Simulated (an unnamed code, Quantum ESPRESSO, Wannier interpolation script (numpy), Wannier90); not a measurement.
# Nb: intrinsic spin Hall effect, part 2 of 3

Aim: the intrinsic spin Hall conductivity of Nb and its change with filling.

Quantum ESPRESSO and Wannier90; PBE, plane waves, spinors with spin–orbit coupling; Wannier interpolation.

So far. Step 2 (Self-consistent run): The run, held to time reversal, converged; its Fermi energy lies at 17.53 eV on this program's zero. Step 6 (Another try): The subspace is picked from the outer window, which must hold at least as many states as functions at every k-point. Its top has to go up.

The database entry behind the starting cell differs from later determinations by our own check (about 0.8 % long, hydrogen-cycled sample), so it need not match the best structure at ambient conditions.

### Step 7. Wannier90

Level of this step: PBE plane-wave DFT on spinors with spin-orbit coupling, PseudoDojo norm-conserving fully relativistic potentials; Wannier functions (Wannier90).

The subspace is chosen for smoothness across the zone with the frozen states kept; with no localisation steps the functions are the projections of the trial orbitals on that subspace.

File w.win:

```
num_wann = 18
num_bands = 38
exclude_bands = 1-8
dis_win_max = 55.27
dis_froz_max = 20.53
dis_num_iter = 40
dis_conv_tol = 1e-7
dis_mix_ratio = 0.8
num_iter = 0
conv_tol = 1e-6
conv_window = 4
num_print_cycles = 50
guiding_centres = true
spinors = true
spn_formatted = true
write_u_matrices = true
begin projections
f=0.000000,0.000000,0.000000:s;p;d
end projections
begin unit_cell_cart
ang
 -1.66395000 1.66395000 1.66395000
 1.66395000 -1.66395000 1.66395000
 1.66395000 1.66395000 -1.66395000
end unit_cell_cart
begin atoms_frac
Nb 0.00000000 0.00000000 0.00000000
end atoms_frac
mp_grid = 6 6 6
begin kpoints
 0.0000000000 0.0000000000 0.0000000000
 0.0000000000 0.0000000000 0.1666666667
 0.0000000000 0.0000000000 0.3333333333
 ... (the rest of the uniform mesh)
end kpoints
```

The run is started by

```sh
$ OMP_NUM_THREADS=1 mpirun -n 2 wannier90.x w > wannier90.out
```

Output:

```text
[excerpt: banners, tables of k-points and intermediate centres left out]
                                    SYSTEM
                                    ------
                              Lattice Vectors (Ang)
                    a_1    -1.663950   1.663950   1.663950
                    a_2     1.663950  -1.663950   1.663950
                    a_3     1.663950   1.663950  -1.663950
                   Unit Cell Volume:      18.42811  (Ang^3)
                        Reciprocal-Space Vectors (Ang^-1)
                    b_1     0.000000   1.888033   1.888033
                    b_2     1.888033   0.000000   1.888033
                    b_3     1.888033   1.888033   0.000000
 *----------------------------------------------------------------------------*
 |   Site       Fractional Coordinate          Cartesian Coordinate (Ang)     |
 +----------------------------------------------------------------------------+
 | nb   1   0.00000   0.00000   0.00000   |    0.00000   0.00000   0.00000    |
 *----------------------------------------------------------------------------*
                                ------------
                                K-POINT GRID
                                ------------
[... cut ...]
 Final State
  WF centre and spread    1  ( -0.000000, -0.000000, -0.000000 )     2.37793048
  WF centre and spread    2  (  0.000000,  0.000000, -0.000000 )     2.37793048
  WF centre and spread    3  ( -0.000000, -0.000000,  0.000000 )     2.50678239
  WF centre and spread    4  (  0.000000,  0.000000, -0.000000 )     2.50678239
  WF centre and spread    5  (  0.000000, -0.000000, -0.000000 )     2.50679696
  WF centre and spread    6  ( -0.000000, -0.000000,  0.000000 )     2.50679696
  WF centre and spread    7  ( -0.000000,  0.000000, -0.000000 )     2.50679696
  WF centre and spread    8  (  0.000000,  0.000000, -0.000000 )     2.50679696
  WF centre and spread    9  ( -0.000000,  0.000000, -0.000000 )     1.22752925
  WF centre and spread   10  ( -0.000000,  0.000000,  0.000000 )     1.22752925
  WF centre and spread   11  ( -0.000000, -0.000000, -0.000000 )     1.04074290
  WF centre and spread   12  (  0.000000,  0.000000, -0.000000 )     1.04074290
  WF centre and spread   13  ( -0.000000, -0.000000, -0.000000 )     1.04074290
  WF centre and spread   14  (  0.000000,  0.000000, -0.000000 )     1.04074290
  WF centre and spread   15  ( -0.000000, -0.000000,  0.000000 )     1.22752945
  WF centre and spread   16  (  0.000000, -0.000000, -0.000000 )     1.22752945
  WF centre and spread   17  ( -0.000000,  0.000000, -0.000000 )     1.04074294
  WF centre and spread   18  ( -0.000000,  0.000000,  0.000000 )     1.04074294
  Sum of centres and spreads (  0.000000,  0.000000, -0.000000 )    30.95118846
         Spreads (Ang^2)       Omega I      =    18.289663766
        ================       Omega D      =     0.000396317
                               Omega OD     =    12.661128375
    Final Spread (Ang^2)       Omega Total  =    30.951188459
 Writing checkpoint file w.chk... done
 *---------------------------------------------------------------------------*
 |                               PLOTTING                                    |
 *---------------------------------------------------------------------------*
 *===========================================================================*
 *===========================================================================*
 All done: wannier90 exiting
```

Wannier90's subspace iteration was stopped at its cap, which is common practice; the check of the interpolation is the first test of the model.

Numbers from this step:

| Quantity | Value |
| --- | --- |
| gauge-invariant spread | 18.29 Å² |
| diagonal spread | 3.96e-4 Å² |
| off-diagonal spread | 12.66 Å² |
| total spread | 30.95 Å² |

### Step 8. Check of the interpolation

Before any sum the model is held against the path.

File w.win:

```
(the same file with)
geninterp = true
```

The run is started by

```sh
$ OMP_NUM_THREADS=1 postw90.x w > geninterp.out
```

Output:

```text
[excerpt: banners, tables of k-points and intermediate centres left out]
                                    SYSTEM
                                    ------
                              Lattice Vectors (Ang)
                    a_1    -1.663950   1.663950   1.663950
                    a_2     1.663950  -1.663950   1.663950
                    a_3     1.663950   1.663950  -1.663950
                   Unit Cell Volume:      18.42811  (Ang^3)
                        Reciprocal-Space Vectors (Ang^-1)
                    b_1     0.000000   1.888033   1.888033
                    b_2     1.888033   0.000000   1.888033
                    b_3     1.888033   1.888033   0.000000
 *----------------------------------------------------------------------------*
 |   Site       Fractional Coordinate          Cartesian Coordinate (Ang)     |
 +----------------------------------------------------------------------------+
 | nb   1   0.00000   0.00000   0.00000   |    0.00000   0.00000   0.00000    |
 *----------------------------------------------------------------------------*
 *-------------------------------- POSTW90 -----------------------------------*
 |  Number of Wannier Functions               :                18             |
 |  Number of electrons per state             :                 1             |
 |  Scissor shift applied to conduction bands :             0.000             |
 |  Number of valence bands                   :       not defined             |
 |  Fermi energy (eV)                         :             0.000             |
 |  Output verbosity (1=low, 5=high)          :                 1             |
 |  Timing Level (1=low, 5=high)              :                 1             |
 |  Optimisation (0=memory, 3=speed)          :                 3             |
[... cut ...]
 |  Global interpolation k-points defined     :                 F             |
 *----------------------------------------------------------------------------*
 *----------------------------------------------------------------------------*
 *------------------------Generic Band Interpolation--------------------------*
 |  Compute Properties at given k-points      :                 T             |
 |  Calculate band gradients                  :                 F             |
 |  Write data into a single file             :                 T             |
 *----------------------------------------------------------------------------*
 *---------------------------------- K-MESH ----------------------------------*
 +----------------------------------------------------------------------------+
 |                    Distance to Nearest-Neighbour Shells                    |
 |                    ------------------------------------                    |
 |          Shell             Distance (Ang^-1)          Multiplicity         |
 |          -----             -----------------          ------------         |
 +----------------------------------------------------------------------------+
 | The b-vectors are chosen automatically                                     |
 | The following shells are used:                       1                     |
 +----------------------------------------------------------------------------+
 |                        Shell   # Nearest-Neighbours                        |
 |                        -----   --------------------                        |
 |                          1              12                                 |
 +----------------------------------------------------------------------------+
 | Completeness relation is fully satisfied [Eq. (B1), PRB 56, 12847 (1997)]  |
 +----------------------------------------------------------------------------+
 |                  b_k Vectors (Ang^-1) and Weights (Ang^2)                  |
 |                  ----------------------------------------                  |
 |            No.         b_k(x)      b_k(y)      b_k(z)        w_b           |
 |            ---        --------------------------------     --------        |
 +----------------------------------------------------------------------------+
 |                           b_k Directions (Ang^-1)                          |
 |                           -----------------------                          |
 |            No.           x           y           z                         |
 |            ---        --------------------------------                     |
 +----------------------------------------------------------------------------+
 Reading restart information from file w.chk :
 written on   at 19:41:14 ... done
 *---------------------------------------------------------------------------*
 |                      Generic Band Interpolation routines                  |
 *---------------------------------------------------------------------------*
 |                                All done.                                  |
 *---------------------------------------------------------------------------*
 All done: postw90 exiting
```

Wannier model against the run's bands. The electronic bands at the labelled points (eV, zero at the Fermi level; # counts the bands kept):

```tsv
point	#3	#4	#5	#6	#7	#8	#9	#10
Γ	0.33	0.33	0.33	0.33	0.44	0.44	3.37	3.37
H	-3.60	-3.60	5.40	5.40	5.40	5.40	5.57	5.57
N	-1.60	-1.60	2.17	2.17	3.26	3.26	4.08	4.08
Γ	0.33	0.33	0.33	0.33	0.44	0.44	3.37	3.37
P	-1.10	-1.10	-1.10	-1.10	4.06	4.06	4.06	4.06
H	-3.60	-3.60	5.40	5.40	5.40	5.40	5.57	5.57
```

The same for DFT:

```tsv
point	#3	#4	#5	#6	#7	#8	#9	#10
Γ	0.33	0.33	0.33	0.33	0.44	0.44	3.21	3.21
H	-3.60	-3.60	5.40	5.40	5.40	5.40	5.57	5.57
N	-1.60	-1.60	2.17	2.17	3.22	3.22	3.89	3.89
Γ	0.33	0.33	0.33	0.33	0.44	0.44	3.21	3.21
P	-1.03	-1.03	-1.03	-1.03	4.01	4.01	4.01	4.01
H	-3.60	-3.60	5.40	5.40	5.40	5.40	5.57	5.57
```

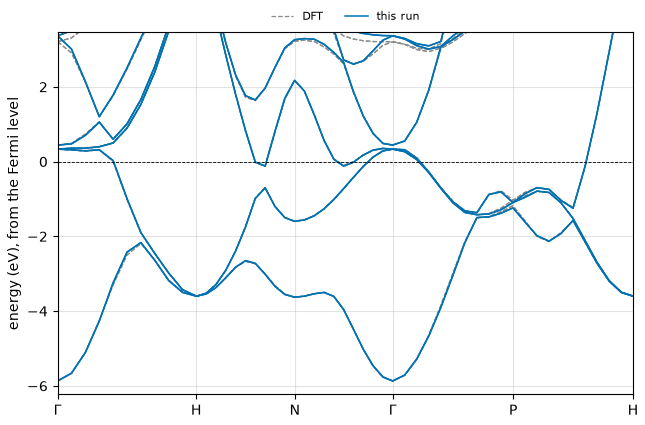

Electronic bands along the path; dashed: DFT.

This step gave:

```
miss along the path near the Fermi energy, r.m.s.  : 0.0175 eV
miss along the path near the Fermi energy, largest : 0.0628 eV
```

### Step 9. Sums over the zone

The spin Berry curvature peaks sharply where spin–orbit coupling splits states near the Fermi energy, so the sum is repeated on finer meshes, and a temperature smooths the occupation step.

A script takes Wannier90's subspace and gauge as they are, with no iterations of its own, and reads the exact spin matrices. Pairs of states closer than 0.02 eV are damped in the spin and orbital sums (the key broadening serves the optics alone). Meshes are rounded to multiples of the Wannier mesh, and the results are averaged over the point group, which imposes its zeros and equalities. 

File berry.in:

```
seed = w
model = wannier90
reduce_mesh = true
fermi_energy = 17.52648
temperature = 100
threads = 2
electrons = 5
meshes = 42 42 42  90 90 90  132 132 132
outer_window = 11.46 55.27
frozen_window = 11.46 20.53
broadening = 0.05
```

The run is started by

```sh
$ python berry.py berry.in
```

Output:

```text
Wannier interpolation of Berry-phase quantities

 bands 38, functions 18, k-points 216 (6 6 6), neighbours 12
 states in the outer window: 30 to 36; frozen: 4 to 10
 subspace: Omega_I = 18.2897 A^2 [...]; least singular value of the projections 4.42e-02; [...]; share on the trial orbitals 0.9694
 total spread 30.9512 A^2
   n      centre (A)                     spread (A^2)
   1    0.0000    0.0000    0.0000     2.3779
   2    0.0000    0.0000    0.0000     2.3779
   3    0.0000    0.0000    0.0000     2.5068
   4    0.0000    0.0000    0.0000     2.5068
   5    0.0000    0.0000    0.0000     2.5068
   6    0.0000    0.0000    0.0000     2.5068
[...]
sums are averaged over 96 operations of the point group (48 with time reversal)
 Fermi level of the model for 5 electrons at 100 K: 17.5204 eV (-6 meV from the typed one)
 model ready after 7 s

 anomalous Hall conductivity at the Fermi level (S/cm)
   mesh            T = 0: yz          zx          xy    |  T: yz          zx          xy       seconds   points summed
   42   42   42          0.0         0.0         0.0  |         0.0         0.0         0.0      22.0     74088
   90   90   90          0.0         0.0         0.0  |         0.0         0.0         0.0       7.4     25920
  132  132  132          0.0         0.0         0.0  |         0.0         0.0         0.0      19.9     70848
 mesh 42 42 42: spin Hall z:xy x:yz y:zx     -72.0     -72.0     -72.0; orbital    4418.2    4418.2    4418.2; Nernst   0.000   0.000   0.000
 mesh 90 90 90: spin Hall z:xy x:yz y:zx     -70.9     -70.9     -70.9; orbital    4412.6    4412.6    4412.6; Nernst   0.000   0.000   0.000
 mesh 132 132 132: spin Hall z:xy x:yz y:zx     -71.0     -71.0     -71.0; orbital    4413.9    4413.9    4413.9; Nernst   0.000   0.000   0.000
 largest part removed by the averaging on the shifted mesh 42 42 42 (noise of model and mesh): ahc 0, shc 18, ohc 86

 at the Fermi level, T = 100 K: states below 5.001, density of states 1.503 /eV a cell
[...]
plasma energies xx yy zz (eV):    8.951    8.951    8.951
[...]
spin Hall conductivity ((hbar/e) S/cm); rows current, columns field
   x         0.0        0.0        0.0
             0.0        0.0      -71.0
             0.0       71.0        0.0
   y         0.0        0.0       71.0
             0.0        0.0        0.0
           -71.0        0.0        0.0
   z         0.0      -71.0        0.0
            71.0        0.0        0.0
             0.0        0.0        0.0
 orbital (atom-centred) Hall conductivity ((hbar/e) S/cm); rows current, columns field
   x         0.0        0.0        0.0
             0.0        0.0     4413.9
             0.0    -4413.9        0.0
   y         0.0        0.0    -4413.9
             0.0        0.0        0.0
          4413.9        0.0        0.0
   z         0.0     4413.9        0.0
         -4413.9        0.0        0.0
             0.0        0.0        0.0
[...]
done after 56 s
```

Elapsed: 57 s, on 2 threads; peak memory 0.33 GiB; 1.8 min of CPU time.

The model follows the run's bands within 1.5 eV of the Fermi energy to 18 meV r.m.s. and 63 meV at worst, inside the 50 and 400 meV that were set as limits.

On the meshes from coarse to fine the spin Hall component z:xy at 100 K reads -72, -71 and -71 (hbar/e) S/cm. The last step changes it by under 1 %, so at the Fermi energy the sum has settled for this model.

T = 100 K, mesh [132, 132, 132]. Spin Hall conductivity, z:xy = x:yz = y:zx against shift of the Fermi energy, zero at the neutral filling:

```tsv
shift of the Fermi energy (eV)	spin Hall conductivity, z:xy = x:yz = y:zx ((hbar/e) S/cm)
-1.50	549
-1.25	-23
-1.00	-226
-0.75	-399
-0.50	-737
-0.25	-109
0.00	-71.0
0.25	-230
0.50	-387
0.75	-341
1.00	-306
1.25	-271
1.50	-254
```

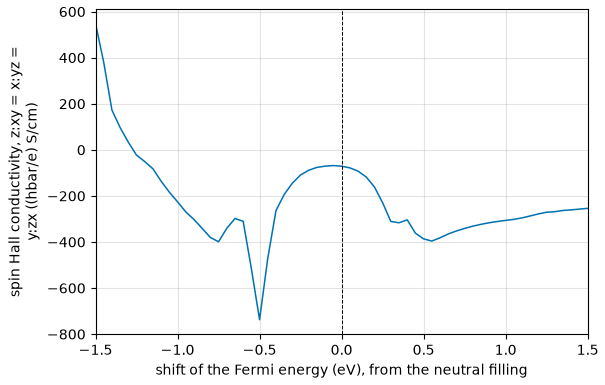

Spin Hall conductivity, z:xy = x:yz = y:zx against shift of the Fermi energy.

The orbital current is built from atom-centred L of all projected shells; its size, and at times its sign, hang on that choice and on the model.

T = 100 K, mesh [132, 132, 132]. Table of orbital Hall conductivity, z:xy = x:yz = y:zx by shift of the Fermi energy, zero at the neutral filling:

```tsv
shift of the Fermi energy (eV)	orbital Hall conductivity, z:xy = x:yz = y:zx ((hbar/e) S/cm)
-1.50	4430
-1.25	3019
-1.00	3111
-0.75	3421
-0.50	3779
-0.25	3939
0.00	4414
0.25	4716
0.50	4718
0.75	4864
1.00	4931
1.25	4938
1.50	4904
```

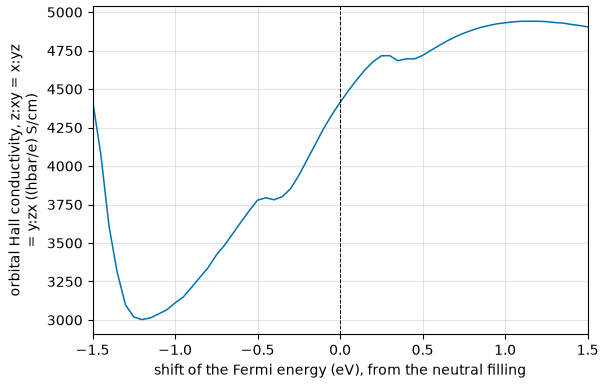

Orbital Hall conductivity, z:xy = x:yz = y:zx, plotted against shift of the Fermi energy.

Lorentzian half width 0.05 eV; sound only where both levels lie in the frozen window. Table of interband conductivity, Re xx = Re yy = Re zz by photon energy:

```tsv
photon energy (eV)	interband conductivity, Re xx = Re yy = Re zz (S/cm)
0.0000	549
0.2500	466
0.5000	457
0.7500	627
1.0000	1220
1.2500	2253
1.5000	3353
1.7500	4323
2.0000	5835
2.2500	7014
2.5000	8099
2.7500	7431
3.0000	6961
3.2500	6860
3.5000	7164
3.7500	7864
4.0000	9387
4.2500	15200
4.5000	16583
4.7500	11282
5.0000	8060
5.2500	6189
5.5000	6120
5.7500	5051
6.0000	3708
```

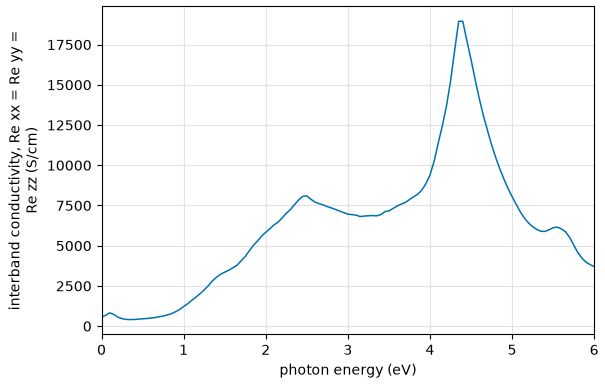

Interband conductivity, Re xx = Re yy = Re zz, plotted against photon energy.

(Continued in part 3 of 3.)

[Logs and program files are shortened in this print: banners, set-up blocks, solver, clock and traceback lines can be left out without a mark of their own.]

[Logs are printed without paths, hosts, clocks, repeated set-up lines and the standing remarks that a program may print on its own settings, such as how far it seeks lower states.]

[Hosts, paths, dates, database ids (printed as entryN), source tags and the programs' standing remarks are cut or masked in the printed files.]

[Where a cell is said to come from a database of computed structures, the database is the Materials Project.]

[Lattice constants of own cells that a recipe calls measured were typed without a cited source.]

[This study's Quantum ESPRESSO runs used version 7.5.]
